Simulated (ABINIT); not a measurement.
# Zone-centre vibrations of HfO₂

HfO₂, cubic, space group Fm3̄m (No. 225), a = 4.962 Å. The modes were computed with LDA in ABINIT (a plane-wave cutoff of 1197 eV and 6 × 6 × 6 k-points), at the computed lattice constants. Each line is drawn with a width of 10 cm⁻¹, chosen for the plot; the lines are those of transverse modes, and the longitudinal ones of polar modes lie higher.

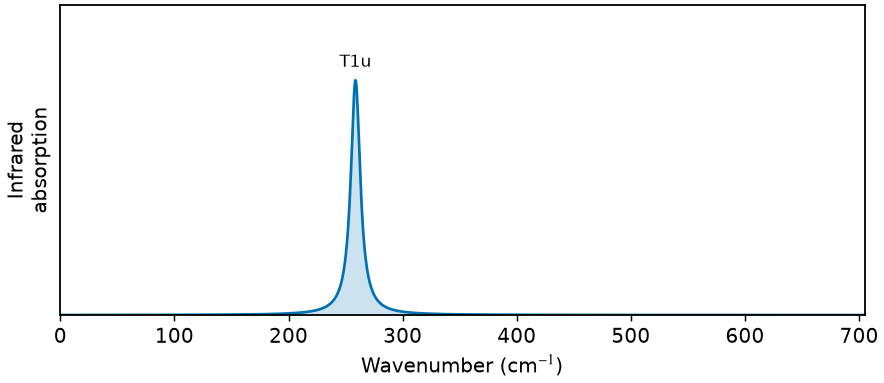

Of the 9 modes at the zone centre three are acoustic. The other 6 lie at two frequencies. Only the T1u mode at 258.7 cm⁻¹ shows in the infrared spectrum. The vibrations raise the dielectric constant from 5.23 (electrons alone) to 32.5. By the Lyddane–Sachs–Teller relation the longitudinal partner of the single infrared mode then lies at 645 cm⁻¹.

| frequency (cm⁻¹) | modes | symmetry | infrared (strongest = 100) |
| --- | --- | --- | --- |
| 258.7 | 3 | T1u | 100 |
| 611.5 | 3 | T2g | 0 |

Pure HfO₂ takes this form only at high temperature.

Measured cost of this study's runs, whether or not they are used above (ABINIT, LDA, HfO2, 3 atoms, k-mesh 6×6×6, cutoff 44 Ha), on shared hosts:

| run | hardware | wall time |
| --- | --- | --- |
| single point | 4 MPI ranks of Intel Xeon at 2.70GHz | 26 s |
| zone-centre linear response | 4 MPI ranks of Intel Xeon at 2.70GHz | 27 min |
| zone-centre analysis | 1 thread of Intel Xeon at 2.70GHz | 0.69 s |

Each time is that of one step. Some steps read the files of earlier runs, which need not all be listed here.
